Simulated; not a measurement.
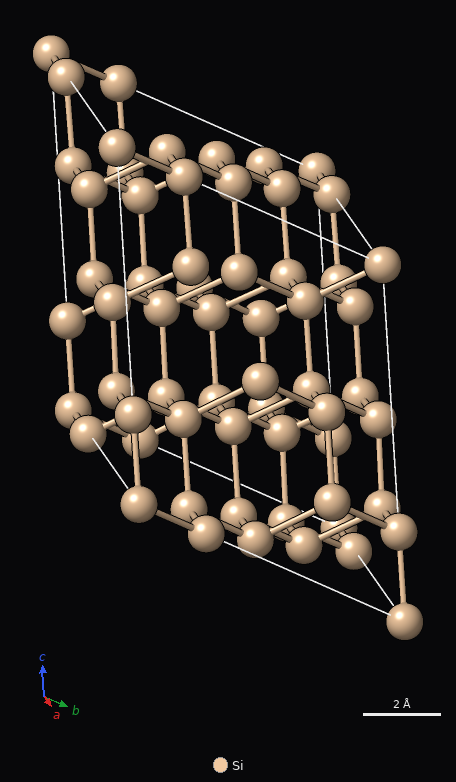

Fig. 1: The starting structure (ball-and-stick view of the cell of the calculation, seen slightly off an axis). An atom can appear more than once, as a periodic image.

# Run report: Si (charge +1), geometry relaxation (part 1 of 2)

Si (defect cell, 31 atoms in the cell, total charge +1), computed with DFT PBEsol, scalar-relativistic, plane waves, PAW, spin-polarised.

The structure derives from a Materials Project entry. It belongs to a series of runs on one base structure; here: Si vacancy (site b), charge +1, atoms relaxed at the host's cell, started again with a moment of 3 μB.

What the program printed
```
Engine: dft, x86_64-unknown-linux-gnu
Pseudopotentials: kind: paw
Pseudopotential: Si, paw, valence charge 4, recommended cutoff 420 eV (normal), Si.paw
Functional definition: PBEsol
  exchange = pbesol_x
  correlation = pbesol_c
Crystal: 31 atoms, lattice volume = 641.770 Å³
Basis set: ecut = 420 eV, 12527 PW (Γ), exchange–correlation on 128×128×128 points (8 copies of the dense FFT grid, shifted against one another)
Bands: 94, of which v1, the nominal top of the filled ones, is band 62 counted from 1 (61 counted from 0)
Symmetry: 24 space group operations
Space group: I-43m (ITA 217), of the structure as read, at distance tolerance 8.6e-5 Å
Magnetic group: BNS 217.78 (UNI 1580), of the structure as read, at distance tolerance 8.6e-5 Å
k-points: 4 of 27 (time reversal used)
Non-local potential: Si, projectors of the file, l = 0: 2, l = 1: 2, l = 2: 2
PAW form: soft (Blöchl's): semilocal exchange-correlation on the pseudo side does not see the compensation charge
PAW frozen core: Si, regenerated for the run's functional, and the local potential with it (the file was generated under x = pbe(κ = 0.804, μ = 0.2195149727645171), c = pbe(β = 0.06672455060314922))
PAW one-centre angular grid: Si, 110 points (default); XC on 64 Gauss nodes
Initial density: superposition of atomic densities (chi_scale 0.1, normalization cell)
Starting moments: Σ|m| = 3 μB on 4 of 31 sites
Initial wavefunctions: pseudopotential atomic-orbital guess
Functional: x = pbesol(κ = 0.804, μ = 0.12345679012345678), c = pbesol(β = 0.046)
SCF iter   1: F=—  HF=-19271.872970 eV  |F-HF|=—  |Δ(HF+E_count)|=         —  Δρ=2.29e-2 (↑2.26e-2 ↓2.29e-2)  dr2=1.38e1  dr2_m=1.05e-1  M=0.999 μB ∫|m|=1.214 μB  β_m=0.30  ethr=3.10e-3  ⟨swp⟩=6.2  Hψ=3639  notcnv=0  defer=72
preconditioner: auto → Resta (q_TF=auto, 2.072 Å⁻¹)  ε∞=5.3  [insulator: Δε(μ)=0.126 eV  Ē_g=7.857 eV  σ=0.020 eV  W_gap=0.92  n_scr=86 (ndim 8)  ℏωp=16.3 eV  f_vac=0.000  D(μ)=4.92/eV (n_scr^D=18)  ε∞_Penn≈5.3]
spin=Collinear: Resta preconditioning applied to the charge; magnetization (m = ρ↑ − ρ↓) channel mixes plain (no charge-response kernel on spin).
SCF iter   2: F=—  HF=-19270.148872 eV  |F-HF|=—  |Δ(HF+E_count)|=    1.72e0  Δρ=1.68e-2 (↑1.65e-2 ↓1.68e-2)  dr2=7.03e0  dr2_m=5.84e-2  M=0.937 μB ∫|m|=1.117 μB  β_m=0.30  ethr=3.10e-3  ⟨swp⟩=1.5  Hψ=880  notcnv=0  defer=93
SCF iter   3: F=—  HF=-19268.394949 eV  |F-HF|=—  |Δ(HF+E_count)|=    1.75e0  Δρ=4.73e-3 (↑2.58e-3 ↓4.73e-3)  dr2=5.40e-1  dr2_m=4.65e-2  M=0.338 μB ∫|m|=0.737 μB  β_m=0.30  ethr=3.10e-3  ⟨swp⟩=3.4  Hψ=1143  notcnv=0  defer=93
SCF iter   4: F=—  HF=-19268.374997 eV  |F-HF|=—  |Δ(HF+E_count)|=   2.00e-2  Δρ=2.62e-3 (↑2.62e-3 ↓2.55e-3)  dr2=8.61e-2  dr2_m=2.70e-2  M=0.333 μB ∫|m|=0.613 μB  β_m=0.30  ethr=4.39e-4  ⟨swp⟩=3.5  Hψ=1285  notcnv=0  defer=199
SCF iter   5: F=—  HF=-19268.391312 eV  |F-HF|=—  |Δ(HF+E_count)|=   1.63e-2  Δρ=1.76e-3 (↑1.76e-3 ↓1.76e-3)  dr2=1.33e-2  dr2_m=1.51e-2  M=0.333 μB ∫|m|=0.540 μB  β_m=0.30  ethr=7.00e-5  ⟨swp⟩=3.0  Hψ=1050  notcnv=0  defer=199
SCF iter   6: F=—  HF=-19268.413475 eV  |F-HF|=—  |Δ(HF+E_count)|=   2.22e-2  Δρ=1.25e-3 (↑1.25e-3 ↓1.19e-3)  dr2=1.04e-3  dr2_m=8.63e-3  M=0.333 μB ∫|m|=0.486 μB  β_m=0.30  ethr=1.08e-5  ⟨swp⟩=2.0  Hψ=1119  notcnv=0  defer=199
SCF iter   7: F=—  HF=-19268.421517 eV  |F-HF|=—  |Δ(HF+E_count)|=   8.04e-3  Δρ=9.25e-4 (↑9.24e-4 ↓9.25e-4)  dr2=3.28e-4  dr2_m=4.96e-3  M=0.333 μB ∫|m|=0.448 μB  β_m=0.30  ethr=8.45e-7  ⟨swp⟩=2.4  Hψ=1071  notcnv=0  defer=199
Mixer restart at iter 7: flushing history
spin-set hold released at iteration 7 (site moments contracting): the magnetisation degrees of freedom join the quasi-Newton model from the next iteration; the mixer history was flushed
SCF iter   8: F=—  HF=-19268.426259 eV  |F-HF|=—  |Δ(HF+E_count)|=   4.74e-3  Δρ=7.03e-4 (↑7.03e-4 ↓7.03e-4)  dr2=1.61e-4  dr2_m=2.87e-3  M=0.333 μB ∫|m|=0.421 μB  β_m=0.65  ethr=2.67e-7  ⟨swp⟩=2.0  Hψ=1041  notcnv=0  defer=199
SCF iter   9: F=—  HF=-19268.433048 eV  |F-HF|=—  |Δ(HF+E_count)|=   6.79e-3  Δρ=5.75e-5 (↑5.54e-5 ↓5.75e-5)  dr2=2.88e-6  dr2_m=1.84e-5  M=0.333 μB ∫|m|=0.354 μB  β_m=0.82  ethr=1.31e-7  ⟨swp⟩=3.6  Hψ=1634  notcnv=0  defer=199
SCF iter  10: F=—  HF=-19268.433094 eV  |F-HF|=—  |Δ(HF+E_count)|=   4.59e-5  Δρ=1.18e-5 (↑1.18e-5 ↓1.16e-5)  dr2=1.09e-7  dr2_m=7.88e-7  M=0.333 μB ∫|m|=0.351 μB  β_m=0.91  ethr=2.34e-9  ⟨swp⟩=21.5  Hψ=7648  notcnv=0
SCF iter  11: F=-19268.433096 eV  HF=-19268.433096 eV  |F-HF|=1.97e-8  |Δ(HF+E_count)|=   2.22e-6  Δρ=1.28e-6 (↑1.28e-6 ↓1.26e-6)  dr2=4.06e-9  dr2_m=8.96e-9  M=0.333 μB ∫|m|=0.351 μB  ethr=8.83e-11  ⟨swp⟩=11.0  Hψ=5172  notcnv=0
SCF 1 converged in 11 iterations: F = -19268.433096 eV  dr2 = 4.06e-9
  greatest PAW one-centre occupation: 0.660 electrons in one spin orbital (limit 2), on the Si atom at site 21 (counted from 0), in its partial waves of l = 0
relax step   1: F+E_penalty+E_count = -19268.43309649 eV  Δ(F+E_penalty+E_count) = +0.000e0 eV  max|allowed force component| = 2.230e-2 eV/Å  Δτ_max = 0.0000 Å  (11 SCF iters, dr2 threshold 1.56e-5 eV, accepted)
Initial density: handed on by an earlier stage of this run
Starting moments: Σ|m| = 3 μB on 4 of 31 sites; this step starts from the density that it was given
Initial wavefunctions: those handed on with the density
iter 1 solved again at ethr=3.21e-12 eV; its pass at ethr=3.10e-3 eV (dr2=3.95e-9 eV) is discarded
SCF iter   1: F=—  HF=-19268.433096 eV  |F-HF|=—  |Δ(HF+E_count)|=         —  Δρ=1.28e-6 (↑1.28e-6 ↓1.26e-6)  dr2=4.06e-9  dr2_m=8.96e-9  M=0.333 μB ∫|m|=0.351 μB  β_m=0.30  ethr=3.21e-12  ⟨swp⟩=1.0  Hψ=1808  notcnv=0
preconditioner: auto → Resta (q_TF=auto, 2.072 Å⁻¹)  ε∞=5.5  [insulator: Δε(μ)=0.048 eV  Ē_g=7.687 eV  σ=0.020 eV  W_gap=0.75  n_scr=86 (ndim 8)  ℏωp=16.3 eV  f_vac=0.000  D(μ)=10.18/eV (n_scr^D=54)  ε∞_Penn≈5.5]
spin=Collinear: Resta preconditioning applied to the charge; magnetization (m = ρ↑ − ρ↓) channel mixes plain (no charge-response kernel on spin).
iter 2 did not close the SCF: its close was put off for a magnetic moment that had not settled (scf_convergence_deferred on its scf_iter line)
SCF iter   2: F=-19268.433096 eV  HF=-19268.433096 eV  |F-HF|=1.20e-8  |Δ(HF+E_count)|=   1.03e-8  Δρ=9.94e-7 (↑9.94e-7 ↓9.75e-7)  dr2=2.49e-9  dr2_m=5.34e-9  M=0.333 μB ∫|m|=0.351 μB  β_m=0.65  ethr=3.21e-12  ⟨swp⟩=6.5  Hψ=3222  notcnv=0
SCF iter   3: F=-19268.433096 eV  HF=-19268.433096 eV  |F-HF|=7.64e-11  |Δ(HF+E_count)|=   1.60e-8  Δρ=8.24e-8 (↑8.24e-8 ↓6.58e-8)  dr2=4.56e-11  dr2_m=2.60e-11  M=0.333 μB ∫|m|=0.351 μB  ethr=2.03e-12  ⟨swp⟩=5.0  Hψ=3757  notcnv=0
SCF 2 converged in 3 iterations: F = -19268.433096 eV  dr2 = 4.56e-11
  greatest PAW one-centre occupation: 0.660 electrons in one spin orbital (limit 2), on the Si atom at site 27 (counted from 0), in its partial waves of l = 0
relax step   2: F+E_penalty+E_count = -19268.43309650 eV  Δ(F+E_penalty+E_count) = -6.610e-9 eV  max|allowed force component| = 2.230e-2 eV/Å  Δτ_max = 0.0000 Å  (3 SCF iters, accepted)
```

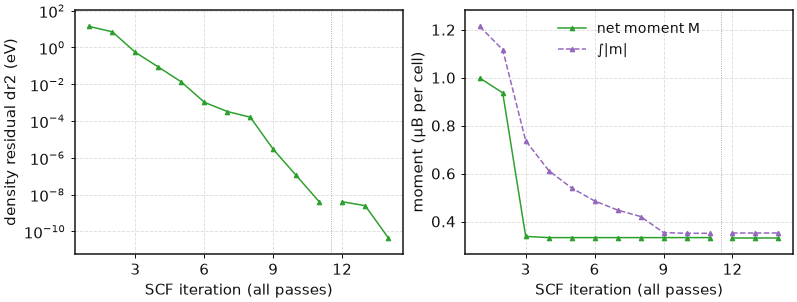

Fig. 2: Convergence of the self-consistent field: density residual dr2 and magnetic moment against the SCF iteration. The dotted lines part the SCF passes of the relaxation: geometry steps, rejected trials and re-solves on a re-selected basis. The passes take 11 and 3 iterations. The net moment goes from 1.0 to 0.3 μB per cell.

```
SCF converged after 3 iterations
Magnetization: 0.3333 μB (61.6666 up, 61.3334 down)
Absolute magnetization: 0.3512 μB (∫|ρ↑−ρ↓|, with the PAW one-centre terms)
Spin contamination: 0.0009 ħ² per cell (⟨S²⟩ above its minimum at these occupations)
Per-site moments (μB) at R_I (Å): [(0.001282428891977594, 0.9661852871050188), (0.002531814443425547, 0.9763540224817652), (0.0012824288919775564, 0.9661852871050185), (0.001282428891977604, 0.966185287105019), (0.001282428891977556, 0.9661852871050183), (0.0012824288919775658, 0.9661852871050192), (0.0025318144434255587, 0.9763540224817654), (0.0012824288919775642, 0.9661852871050185), (0.0012824288919775937, 0.9661852871050183), (0.002531814443425555, 0.9763540224817654), (0.0012824288919775588, 0.9661852871050183), (0.0012824288919775883, 0.9661852871050179), (0.0012824288919775681, 0.9661852871050183), (0.0012824288919775645, 0.9661852871050185), (0.001282428891977551, 0.9661852871050185), (0.022695328214771333, 0.9743536651297932), (0.0014403833676952303, 0.9661852871050185), (0.0014403833676952262, 0.9661852871050183), (0.0014403833676952583, 0.9661852871050186), (0.0014403833676952303, 0.9661852871050183), (0.0014403833676952821, 0.9661852871050188), (0.022695328214771333, 0.9743536651297929), (0.0014403833676952373, 0.9661852871050183), (0.022695328214771358, 0.9743536651297928), (0.0014403833676952468, 0.9661852871050186), (0.0014403833676952427, 0.9661852871050185), (0.0014403833676952793, 0.9661852871050185), (0.02269532821477138, 0.9743536651297935), (0.001440383367695283, 0.9661852871050179), (0.001440383367695296, 0.9661852871050185), (0.0014403833676952702, 0.9661852871050183)]
Free energy (F): -19268.433096 eV
Harris-Foulkes:  -19268.433096 eV  (|F-HF|=7.64e-11)
Internal energy: -19268.431060 eV  (E = F + TS)
E sigma→0 (E₀):  -19268.432078 eV
Entropy (-TS):   -0.002037 eV (-0.066 meV/atom)
Fermi energy:    5.745405 eV
--- Per-component energies (eV) ---
  E_band       = 97.665760
  E_kinetic    = 1220.887772
  E_local      = -920.088433  (includes V_loc(G=0)·N_el)
  E_nonlocal   = 801.625368
  E_hartree    = 249.161717
  E_xc         = -1678.036781
  E_vxc        = -1429.491011  (∫ρ·V_xc dr)
  E_paw        = -15464.086772  (= ΣΔE_a)
  E_vpaw       = -73.591452  (= ΣTr[D̂ρ^β])
  E_aug_tail   = 0.000190  (compensation charges beyond the density's cutoff)
  E_ewald      = -3478.872501
  E_core_change = 0.978380  (= ΣΔE_core)
  E_smearing   = -0.002037  (= −TS)
  E_closure    = 0.000000  (closes the sum)
  E_deformation_potential = 12.155265  (in the stress; not in F)
  Σ components = -19268.433096   (vs F -19268.433096, Δ=0.00e0)
--- Forces (eV/Å), atoms counted from 1 ---
  atom   1  Si     0.02230076     0.01537872    -0.01537872
  atom   2  Si    -0.00000000     0.00000000     0.00000000
  atom   3  Si     0.01537872    -0.01537872     0.02230076
  atom   4  Si     0.02230076    -0.01537872     0.01537872
  atom   5  Si     0.01537872     0.02230076    -0.01537872
  atom   6  Si    -0.01537872    -0.01537872    -0.02230076
  atom   7  Si    -0.00000000    -0.00000000     0.00000000
  atom   8  Si    -0.01537872    -0.02230076    -0.01537872
  atom   9  Si    -0.02230076     0.01537872     0.01537872
  atom  10  Si    -0.00000000    -0.00000000    -0.00000000
  atom  11  Si    -0.01537872     0.01537872     0.02230076
  atom  12  Si    -0.02230076    -0.01537872    -0.01537872
  atom  13  Si     0.01537872    -0.02230076     0.01537872
  atom  14  Si     0.01537872     0.01537872    -0.02230076
  atom  15  Si    -0.01537872     0.02230076     0.01537872
  atom  16  Si    -0.01789281    -0.01789281    -0.01789281
  atom  17  Si     0.00366969    -0.02055584    -0.00366969
  atom  18  Si     0.02055584     0.00366969     0.00366969
  atom  19  Si    -0.02055584    -0.00366969     0.00366969
  atom  20  Si     0.00366969    -0.00366969    -0.02055584
  atom  21  Si    -0.02055584     0.00366969    -0.00366969
  atom  22  Si     0.01789281     0.01789281    -0.01789281
  atom  23  Si     0.00366969     0.00366969     0.02055584
  atom  24  Si     0.01789281    -0.01789281     0.01789281
  atom  25  Si     0.02055584    -0.00366969    -0.00366969
  atom  26  Si     0.00366969     0.02055584     0.00366969
  atom  27  Si    -0.00366969    -0.02055584     0.00366969
  atom  28  Si    -0.01789281     0.01789281     0.01789281
  atom  29  Si    -0.00366969     0.02055584    -0.00366969
  atom  30  Si    -0.00366969    -0.00366969     0.02055584
  atom  31  Si    -0.00366969     0.00366969    -0.02055584
  max |Σ_I F_I| component: 3.69e-17 eV/Å
--- Charged-cell corrections in eV (Makov–Payne, q = +1.000 e, ε = 13.292) ---
  F (periodic)     = -19268.433096  (uncorrected; the corrections below are reported, never added to it)
  E_corr1          = +0.181384  (monopole, q²α_M/2εL)
  F Makov-Payne    = -19268.251713  (F + E_corr1; no measured alignment; for a localised charge, not one spread in a band: unchecked)
  no potential alignment in this run, which stands beside a crystal: run the host's input off dft write-host-input, and read the two finished runs by dft place-levels (neither reads a slab, a wire or a sheet, whose cell leaves a vacuum)
--- Band table (eV; the first three rows and the last of 8) ---
  k-point 0 ↑: bands = ["-6.0069", "-4.0805", "-4.0805", "-4.0805", "-4.0337", "-4.0337", "-4.0337", "-4.0083", "-4.0083", "-3.9858", "-3.9858", "-3.9858", "-3.0142", "-1.9595", "-1.9595", "-1.8792", "-1.8792", "-1.8792", "-1.0920", "0.3766", "0.3766", "0.3766", "0.3791", "0.3791", "0.4077", "0.4077", "0.4077", "0.5904", "0.5904", "0.5904", "1.9001", "2.0975", "2.0975", "2.0975", "2.1163", "2.1163", "2.1163", "2.1275", "2.1275", "2.4308", "2.4308", "2.4308", "2.9972", "2.9972", "2.9972", "3.3758", "3.3758", "3.3758", "3.6698", "4.5088", "4.5088", "4.5088", "4.5310", "4.5498", "4.5498", "4.5760", "4.5760", "4.5760", "5.3428", "5.3428", "5.3428", "6.4603", "6.4603", "6.4603", "6.5764", "6.5764", "6.7462", "6.7462", "6.7462", "6.7526", "8.2188", "8.2188", "8.2188", "8.2941", "8.2941", "8.2941", "8.3324", "8.3324", "8.3324", "8.3993", "8.3993", "8.7569", "8.7950", "8.7950", "8.7950", "9.6029", "10.5853", "10.5853", "10.5853", "10.6564", "10.6564", "10.6564", "10.6696", "10.6696"]
  k-point 1 ↑: bands = ["-5.7719", "-5.0729", "-4.4815", "-4.4658", "-4.4431", "-4.2387", "-3.7815", "-3.6842", "-3.3764", "-3.3662", "-3.3343", "-3.1523", "-3.0527", "-2.8643", "-2.4084", "-1.8588", "-1.5024", "-0.8541", "-0.6833", "-0.6712", "-0.6046", "-0.5938", "-0.4700", "-0.0368", "0.2631", "0.4154", "0.5939", "0.6878", "0.7631", "1.4943", "1.8320", "2.1082", "2.2132", "2.2720", "2.2904", "2.2984", "2.4118", "2.5125", "2.8019", "2.8472", "2.9653", "3.0612", "3.1183", "3.3066", "3.4320", "3.4501", "3.5371", "3.5597", "3.5745", "3.7160", "3.8420", "3.8969", "3.9411", "4.1909", "4.2154", "4.3843", "4.5598", "4.5713", "4.7832", "4.8414", "5.4923", "5.6902", "6.0092", "6.4634", "6.8362", "7.0902", "7.2349", "7.5177", "7.6411", "7.6456", "8.4109", "8.4565", "8.4727", "8.4978", "8.5041", "8.5082", "8.5722", "8.5740", "8.7007", "8.7595", "8.8203", "8.8501", "8.8689", "9.1016", "9.1686", "9.2506", "9.3115", "9.3334", "9.4463", "9.5191", "9.5668", "9.6058", "9.6917", "9.7187"]
  k-point 2 ↑: bands = ["-5.3552", "-5.3552", "-5.1901", "-4.6336", "-3.9762", "-3.9762", "-3.8601", "-3.5861", "-3.5861", "-3.3099", "-2.9012", "-2.9012", "-2.8876", "-2.8360", "-2.8360", "-1.9958", "-0.8829", "-0.8697", "-0.8697", "-0.8124", "-0.8124", "-0.7772", "-0.5990", "-0.5990", "0.1207", "0.4190", "0.4190", "0.6345", "1.6257", "1.8939", "1.8939", "1.9315", "2.0737", "2.0737", "2.1396", "2.5263", "2.5263", "2.7648", "2.9486", "2.9486", "3.0758", "3.0973", "3.0973", "3.2447", "3.2447", "3.2620", "3.3650", "3.3650", "3.6223", "3.7900", "3.8260", "3.8260", "4.0724", "4.3609", "4.3673", "4.3673", "4.7604", "4.8205", "4.8205", "4.9326", "4.9326", "5.9418", "6.0653", "6.0653", "7.3044", "7.3716", "7.3716", "7.6604", "7.6931", "7.6931", "7.7030", "7.8581", "7.8581", "7.9538", "7.9538", "7.9690", "8.0832", "8.3746", "8.3746", "8.7870", "9.0463", "9.0463", "9.1661", "9.1661", "9.2724", "9.4589", "9.4589", "9.6055", "9.9035", "9.9312", "9.9312", "10.0540", "10.0540", "10.0811"]
```

Timing: a run of the PBEsol relaxation behind this (31 atoms in its input) took 54 s (wall time) on 4 threads of Arm Neoverse V1, with a peak memory of 1.6 GiB. Command: `dft run input.yaml --threads 4 --pin off --max-ram 6144MiB --backend cpu --events-out ev --progress --plain --runs-dir out`. The machine was shared with other jobs. The program was a development build.
